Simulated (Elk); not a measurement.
## ZnFe3C: which magnetic order is lowest

Does ZnFe3C prefer parallel or opposed moments, or none?

Main program and level: Elk 11.2.3 (patched build); PBE; all-electron APW+lo, Dirac cores, scalar-relativistic bands.

## (1) Starting point

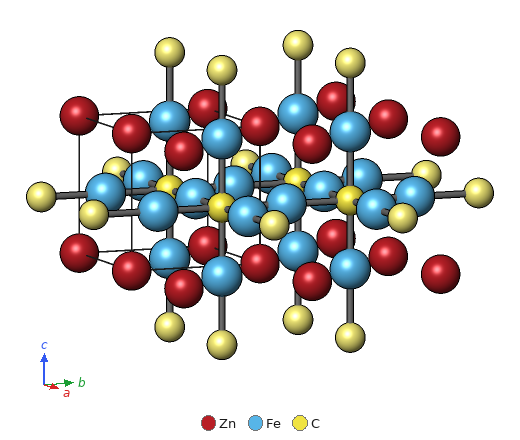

Start, viewed slightly off an axis; zinc red, iron blue, carbon yellow. 2×2×1 cells are drawn. Some periodic images of atoms are drawn too.

The cell comes from a database of computed structures and need not be the stable phase.

## (2) Start 1: ferro +++

Parallel moments need no larger cell; this start tests for a ferromagnetic state only.

Moments are seeded by fields in the spheres (the last three columns under atoms), set against the wanted direction and reduced each loop.

elk.in

```
tasks
  0

xctype
  20

rgkmax
  7.0

nempty
  14

swidth
  0.005

reducebf
  0.5

epsengy
  1e-05

maxscl
  100

lmaxi
  2

spinpol
  .true.

sppath
  './'

avec
  7.12972879834 0.00000000000 0.00000000000
  0.00000000000 7.12972879834 0.00000000000
  0.00000000000 0.00000000000 7.12972879834

atoms
  3
  'Zn.in'
  1
  0.0000000000 0.0000000000 0.0000000000   0.000000 0.000000 0.000000
  'Fe.in'
  3
  0.5000000000 0.0000000000 0.5000000000   0.000000 0.000000 -0.140000
  0.0000000000 0.5000000000 0.5000000000   0.000000 0.000000 -0.140000
  0.5000000000 0.5000000000 0.0000000000   0.000000 0.000000 -0.140000
  'C.in'
  1
  0.5000000000 0.5000000000 0.5000000000   0.000000 0.000000 0.000000

ngridk
  6 6 6
```

Command:

```bash
OMP_NUM_THREADS=2 elk
```

Numbers of over 12 decimals in the logs are rounded to 6 here.

The program printed:

```text
Warning(linengy): could not find 1 linearisation energies in s.c. loop 1
Warning(linengy): could not find 1 linearisation energies in s.c. loop 2
Warning(linengy): could not find 1 linearisation energies in s.c. loop 3
Warning(linengy): could not find 1 linearisation energies in s.c. loop 4
Warning(linengy): could not find 1 linearisation energies in s.c. loop 5
Warning(linengy): could not find 1 linearisation energies in s.c. loop 6
Warning(linengy): could not find 1 linearisation energies in s.c. loop 7
Warning(linengy): could not find 1 linearisation energies in s.c. loop 8
Warning(linengy): could not find 1 linearisation energies in s.c. loop 9
Warning(linengy): could not find 1 linearisation energies in s.c. loop 10
Warning(linengy): could not find 1 linearisation energies in s.c. loop 11
Warning(linengy): could not find 1 linearisation energies in s.c. loop 12
Warning(linengy): could not find 1 linearisation energies in s.c. loop 13
Warning(linengy): could not find 1 linearisation energies in s.c. loop 14
Warning(linengy): could not find 1 linearisation energies in s.c. loop 15
Warning(linengy): could not find 1 linearisation energies in s.c. loop 16
Warning(linengy): could not find 1 linearisation energies in s.c. loop 17
Warning(linengy): could not find 1 linearisation energies in s.c. loop 18
Warning(linengy): could not find 1 linearisation energies in s.c. loop 19
Warning(linengy): could not find 1 linearisation energies in s.c. loop 20
Warning(linengy): could not find 1 linearisation energies in s.c. loop 21

--- INFO.OUT ---
┌─────────────────────────┐
│ Elk code version 11.2.3 │
└─────────────────────────┘

All units are atomic (Hartree, Bohr, etc.)

┌─────────────────────────────────────────────────┐
│ Ground-state run starting from atomic densities │
└─────────────────────────────────────────────────┘

Lattice vectors :
   7.129728798       0.000000000       0.000000000
   0.000000000       7.129728798       0.000000000
   0.000000000       0.000000000       7.129728798

Reciprocal lattice vectors :
  0.8812656813       0.000000000       0.000000000
   0.000000000      0.8812656813       0.000000000
   0.000000000       0.000000000      0.8812656813

Unit cell volume      :    362.4257374
Brillouin zone volume :   0.6844166620

Muffin-tin inner radius fraction :   0.1000000000E-01

Nuclei treated as point charges

Species : 1 (Zn)
 parameters loaded from : Zn.in
 name : zinc
 nuclear charge    :   -30.00000000
 electronic charge :    30.00000000
 atomic mass :    119233.3130
 muffin-tin radius :    2.400000000
 number of radial points in muffin-tin :    993
 inner part over the whole radius :   0.9843840322E-02
 number on inner part of muffin-tin    :    701
 approximate nuclear radius :   0.7484757725E-04
 number of mesh points to nuclear radius :    337
 atomic positions (lattice), magnetic fields (Cartesian) :
  1 :   0.00000000  0.00000000  0.00000000    0.00000000  0.00000000  0.00000000

Species : 2 (Fe)
 parameters loaded from : Fe.in
 name : iron
 nuclear charge    :   -26.00000000
 electronic charge :    26.00000000
 atomic mass :    101799.2075
 muffin-tin radius :    2.008493942
 number of radial points in muffin-tin :    993
 inner part over the whole radius :   0.9954586961E-02
 number on inner part of muffin-tin    :    697
 approximate nuclear radius :   0.7160107270E-04
 number of mesh points to nuclear radius :    335
 atomic positions (lattice), magnetic fields (Cartesian) :
  1 :   0.50000000  0.00000000  0.50000000    0.00000000  0.00000000 -0.14000000
  2 :   0.00000000  0.50000000  0.50000000    0.00000000  0.00000000 -0.14000000
  3 :   0.50000000  0.50000000  0.00000000    0.00000000  0.00000000 -0.14000000

Species : 3 (C)
 parameters loaded from : C.in
 name : carbon
 nuclear charge    :   -6.000000000
 electronic charge :    6.000000000
 atomic mass :    21894.16674
 muffin-tin radius :    1.506370457
 number of radial points in muffin-tin :    593
 inner part over the whole radius :   0.9989515899E-02
 number on inner part of muffin-tin    :    404
 approximate nuclear radius :   0.4747601631E-04
 number of mesh points to nuclear radius :    168
 atomic positions (lattice), magnetic fields (Cartesian) :
  1 :   0.50000000  0.50000000  0.50000000    0.00000000  0.00000000  0.00000000

Total number of atoms per unit cell :    5
Total muffin-tin volume :    174.0411579
 ratio of muffin-tin to unit cell volume :   0.4802119164

Spin treatment :
 spin-polarised
 global magnetic field (Cartesian) :    0.000000000       0.000000000       0.000000000
 collinear magnetisation in z-direction

Number of Bravais lattice symmetries :   48
Number of crystal symmetries         :   48
Crystal has inversion symmetry
Real symmetric eigensolver will be used

k-point grid :      6     6     6
k-point offset :    0.000000000       0.000000000       0.000000000
k-point set is reduced with full crystal symmetry group
Total number of k-points :       20

Muffin-tin radius times maximum |G+k| :    7.000000000
 using average radius
Maximum |G+k| for APW functions       :    3.524015360
Maximum (1/2)|G+k|²                   :    6.209342128
Maximum |G| for potential and density :    12.00000000
Constant for pseudocharge density :    7
 order of it for each species :   14  14  14
 order of it for pair densities of each species (exact exchange by exxq0 0: 14) :   14  10   4
Radial integration step length :    1

G-vector grid sizes :     28    28    28
Number of G-vectors :    10635

Maximum angular momentum used for
 APW functions            :    8
 outer part of muffin-tin :    6
 inner part of muffin-tin :    2

Total nuclear charge    :   -114.0000000
Total core charge       :    44.00000000
Total valence charge    :    70.00000000
Total excess charge     :    0.000000000
Total electronic charge :    114.0000000

Effective Wigner radius, rₛ :   0.9121687511

Number of empty states         :     70
Total number of valence states :    212
Total number of core states    :     44

Third-order local-orbitals added for an l without core states : T
Total number of local-orbitals :     99

Exchange-correlation functional :     20     0     0
 Perdew-Burke-Ernzerhof, Phys. Rev. Lett. 77, 3865 (1996)
 gradient requirement :    1
 generalised gradient approximation (GGA)

Smearing type :    3
 Fermi-Dirac
Smearing width :   0.5000000000E-02
Effective electronic temperature (K) :    1578.875124

Mixing type :    3
 Broyden mixing, J. Phys. A: Math. Gen. 17, L317 (1984)

Kohn-Sham potential initialised from atomic data

┌──────────────────────────────┐
│ Self-consistent loop started │
└──────────────────────────────┘

┌─────────────────┐
│ Loop number : 1 │
└─────────────────┘
[...]
atom 1                    :   0.1043765431E-01
  species : 2 (Fe)
   atom 1                    :    2.328420676
   atom 2                    :    2.328420676
   atom 3                    :    2.328420676
  species : 3 (C)
   atom 1                    :  -0.9566784154E-02
 total in muffin-tins        :    6.986132899
 total moment                :    7.034886279

┌─────────────────┐
│ Loop number : 2 │
└─────────────────┘

Energies :
 Fermi                       :     0.244058
 sum of occupied eigenvalues :     -3259.1820584715
 electron kinetic            :      5725.5716068555
 core electron kinetic       :      5095.6126274535
 Coulomb                     :     -11137.279783185
 Coulomb potential           :     -8675.4309405290
 nuclear-nuclear             :     -973.18913862154
 electron-nuclear            :     -11684.933140365
 Hartree                     :      1520.8424958014
 Madelung                    :     -6799.5643129203
 xc potential                :     -308.96413633802
 xc effective B-field        :    -0.345411
 external B-field            :      0.000000
 exchange                    :     -239.15980589564
 correlation                 :     -5.301430
 electron entropic           :    -0.11062676776621E-01
 total energy                :     -5656.1804745433
 (external B-field energy excluded from total)

Density of states at Fermi energy :    137.2289460
 (states/Hartree/unit cell)

Estimated indirect band gap :   0.3100774535E-03
 from k-point 12 to k-point 17
Estimated direct band gap   :   0.6063420765E-03
 at k-point 12

Charges :
 core                        :    44.00000000
 valence                     :    70.00000000
 interstitial                :    7.852219951
 muffin-tins (core leakage)
  species : 1 (Zn)
   atom 1                    :    28.48218105     (  0.8831198519E-04)
  species : 2 (Fe)
   atom 1                    :    24.10856932     ( -0.2155232668E-06)
   atom 2                    :    24.10856932     ( -0.2155232668E-06)
   atom 3                    :    24.10856932     ( -0.2155232668E-06)
  species : 3 (C)
   atom 1                    :    5.339891049     (  0.4724251073E-04)
 total in muffin-tins        :    106.1477800
 total calculated charge     :    113.9995502
 total charge                :    114.0000000
 error                       :   0.4497984432E-03

Moments :
 interstitial                :   0.4787446684E-01
 muffin-tins
  species : 1 (Zn)
   atom 1                    :   0.7205452257E-03
  species : 2 (Fe)
   atom 1                    :    2.322970415
   atom 2                    :    2.322970415
   atom 3                    :    2.322970415
  species : 3 (C)
   atom 1                    :  -0.1206547282E-01
 total in muffin-tins        :    6.957566316
 total moment                :    7.005440783

RMS change in Kohn-Sham potential (target) :    4.528414209     (  0.1000000000E-05)
Absolute change in total energy (target)   :    2.623279231     (  0.1000000000E-04)

[... loops 3 to 19 left out ...]

┌──────────────────┐
│ Loop number : 20 │
└──────────────────┘

Energies :
 Fermi                       :     0.349268
 sum of occupied eigenvalues :     -3250.3282942482
 electron kinetic            :      5737.2250165288
 core electron kinetic       :      5096.8142486190
 Coulomb                     :     -11144.893715665
 Coulomb potential           :     -8669.5234825052
 nuclear-nuclear             :     -973.18913862154
 electron-nuclear            :     -11706.019342920
 Hartree                     :      1534.3147658762
 Madelung                    :     -6810.1319744126
 xc potential                :     -317.88236932574
 xc effective B-field        :    -0.147460
 external B-field            :      0.000000
 exchange                    :     -239.59842829397
 correlation                 :     -5.328538
 electron entropic           :    -0.93874558480322E-02
 total energy                :     -5652.6050530743
 (external B-field energy excluded from total)

Density of states at Fermi energy :    108.6853886
 (states/Hartree/unit cell)

Estimated indirect band gap :   0.8784827544E-03
 from k-point 2 to k-point 3
Estimated direct band gap   :   0.1622223531E-02
 at k-point 2

Charges :
 core                        :    44.00000000
 valence                     :    70.00000000
 interstitial                :    7.818316179
 muffin-tins (core leakage)
  species : 1 (Zn)
   atom 1                    :    29.04826907     (  0.8145230336E-04)
  species : 2 (Fe)
   atom 1                    :    24.19430775     ( -0.2155262369E-06)
   atom 2                    :    24.19430775     ( -0.2155262369E-06)
   atom 3                    :    24.19430775     ( -0.2155262369E-06)
  species : 3 (C)
   atom 1                    :    4.550491490     (  0.4789058642E-04)
 total in muffin-tins        :    106.1816838
 total calculated charge     :    113.9995853
 total charge                :    114.0000000
 error                       :   0.4147002591E-03

Moments :
 interstitial                :  -0.4624062554E-01
 muffin-tins
  species : 1 (Zn)
   atom 1                    :  -0.7306694087E-01
  species : 2 (Fe)
   atom 1                    :    1.461778783
   atom 2                    :    1.461778783
   atom 3                    :    1.461778783
  species : 3 (C)
   atom 1                    :  -0.1079786055
 total in muffin-tins        :    4.204290802
 total moment                :    4.158050177

RMS change in Kohn-Sham potential (target) :   0.5050373279E-06 (  0.1000000000E-05)
Absolute change in total energy (target)   :   0.8757640899E-05 (  0.1000000000E-04)

Convergence targets achieved

┌──────────────────┐
│ Loop number : 21 │
└──────────────────┘

Energies :
 Fermi                       :     0.349268
 sum of occupied eigenvalues :     -3250.3282861038
 electron kinetic            :      5737.2250157798
 core electron kinetic       :      5096.8142487584
 Coulomb                     :     -11144.893716828
 Coulomb potential           :     -8669.5234831847
 nuclear-nuclear             :     -973.18913862154
 electron-nuclear            :     -11706.019344174
 Hartree                     :      1534.3147659679
 Madelung                    :     -6810.1319752355
 xc potential                :     -317.88235367624
 xc effective B-field        :    -0.147463
 external B-field            :      0.000000
 exchange                    :     -239.59842993818
 correlation                 :     -5.328538
 electron entropic           :    -0.93874755438281E-02
 total energy                :     -5652.6050564996
 (external B-field energy excluded from total)

Density of states at Fermi energy :    108.6859016
 (states/Hartree/unit cell)

Estimated indirect band gap :   0.8794667408E-03
 from k-point 2 to k-point 3
Estimated direct band gap   :   0.1623213501E-02
 at k-point 2

Charges :
 core                        :    44.00000000
 valence                     :    70.00000000
 interstitial                :    7.818316229
 muffin-tins (core leakage)
  species : 1 (Zn)
   atom 1                    :    29.04826926     (  0.8145230272E-04)
  species : 2 (Fe)
   atom 1                    :    24.19430759     ( -0.2155259988E-06)
   atom 2                    :    24.19430759     ( -0.2155259988E-06)
   atom 3                    :    24.19430759     ( -0.2155259988E-06)
  species : 3 (C)
   atom 1                    :    4.550491748     (  0.4789058843E-04)
 total in muffin-tins        :    106.1816838
 total calculated charge     :    113.9995853
 total charge                :    114.0000000
 error                       :   0.4147002072E-03

Moments :
 interstitial                :  -0.4624686326E-01
 muffin-tins
  species : 1 (Zn)
   atom 1                    :  -0.7306840761E-01
  species : 2 (Fe)
   atom 1                    :    1.461794919
   atom 2                    :    1.461794919
   atom 3                    :    1.461794919
  species : 3 (C)
   atom 1                    :  -0.1079807290
 total in muffin-tins        :    4.204335621
 total moment                :    4.158088758

┌──────────────────────────────┐
│ Self-consistent loop stopped │
└──────────────────────────────┘

Wrote STATE.OUT
```

The job ended after 4.5 min (2 threads of Arm Neoverse V1, shared host; peak memory 0.24 GiB; 8.9 min of CPU time).

Spin moment in the muffin-tin sphere by atom:

| atom | spin moment in the muffin-tin sphere (μB) |
| --- | --- |
| Zn1 | -0.07 |
| Fe2 | 1.46 |
| Fe3 | 1.46 |
| Fe4 | 1.46 |
| C5 | -0.11 |

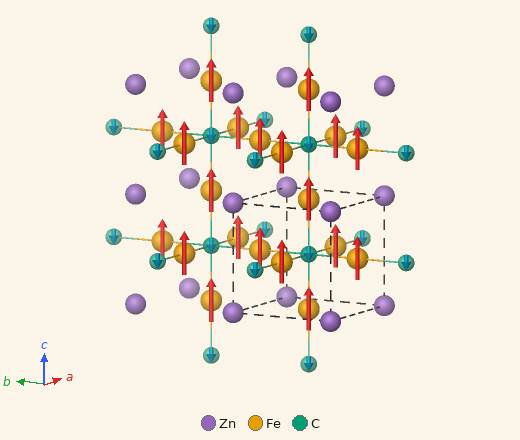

Spin moment in the muffin-tin sphere as arrows, the longest 1.46 μB. Up and down stand for the sign. Arrows give size and sign along the axis of quantisation, drawn up and down the page. Each arrow also spans its atom, so small moments look longer than they are. The two directions have two colours. 1×2×2 cells are drawn. Some periodic images of atoms are drawn too.

Numbers from this step:

* density of states at the Fermi level: 3.994 states/eV/cell
* moment between the spheres: -0.04625 μB
* magnetization: 4.158 μB
* final state: ferromagnetic

After 21 cycles the largest moment stands at 1.46 μB.

(Continued in part 2 of 2.)

[Logs and program files are shortened in this print: banners, set-up blocks, solver, clock and traceback lines can be left out without a mark of their own.]

[Logs are printed without paths, hosts, clocks, repeated set-up lines and the standing remarks that a program may print on its own settings, such as how far it seeks lower states.]

[Hosts, paths, dates, database ids (printed as entryN), source tags and the programs' standing remarks are cut or masked in the printed files.]

[Where a cell is said to come from a database of computed structures, the database is the Materials Project.]
